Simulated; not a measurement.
# C₅H₄O₂: X-ray emission and the states behind it

C₅H₄O₂ (space group P1̄, No. 2); a = 4.580 Å, b = 6.002 Å, c = 9.120 Å, α = 95.1°, β = 101.7° and γ = 112.0°. Calculated with the PBEsol functional (a plane-wave cutoff of 420 eV and 6 × 4 × 4 k-points); the density of states was taken on 10 × 8 × 4 k-points. Each emission line was made from the density of states around the emitting atom, broadened by 0.3 eV (Gaussian, full width), by the core hole's lifetime and by 0.08 eV more for each eV of depth, for the lifetime of the hole that is left in the band, without transition matrix elements; energies count from the valence-band top, not from the core level.

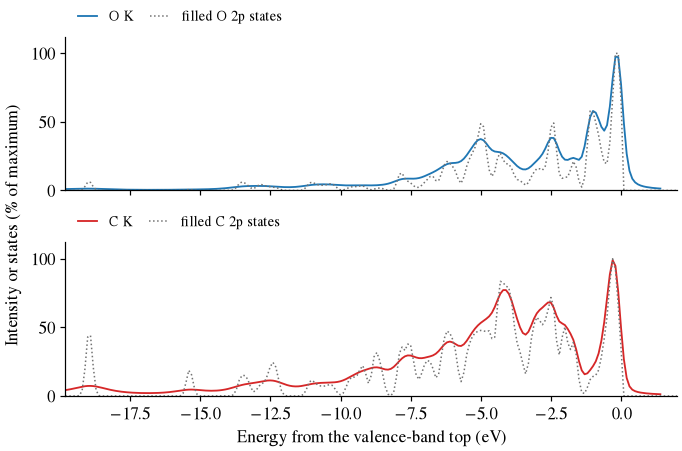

Maxima of at least 15 % of a line's height: O K at −5.0 eV (37 %), −2.5 eV (39 %), −1.7 eV (24 %), −1.0 eV (58 %) and −0.2 eV (100 %). Each line shows only some of the states around its own atom: O K the p states of O; C K the p states of C.

Whether C₅H₄O₂ takes this structure at room conditions isn't tested here.

Run time: 4.7 min on 2 threads of Arm Neoverse N1, shared host (SCF, bands and DOS, PBEsol, H4C5O2, 22 atoms, k-mesh 6×4×4, cutoff 420 eV, dense mesh 10×8×4).
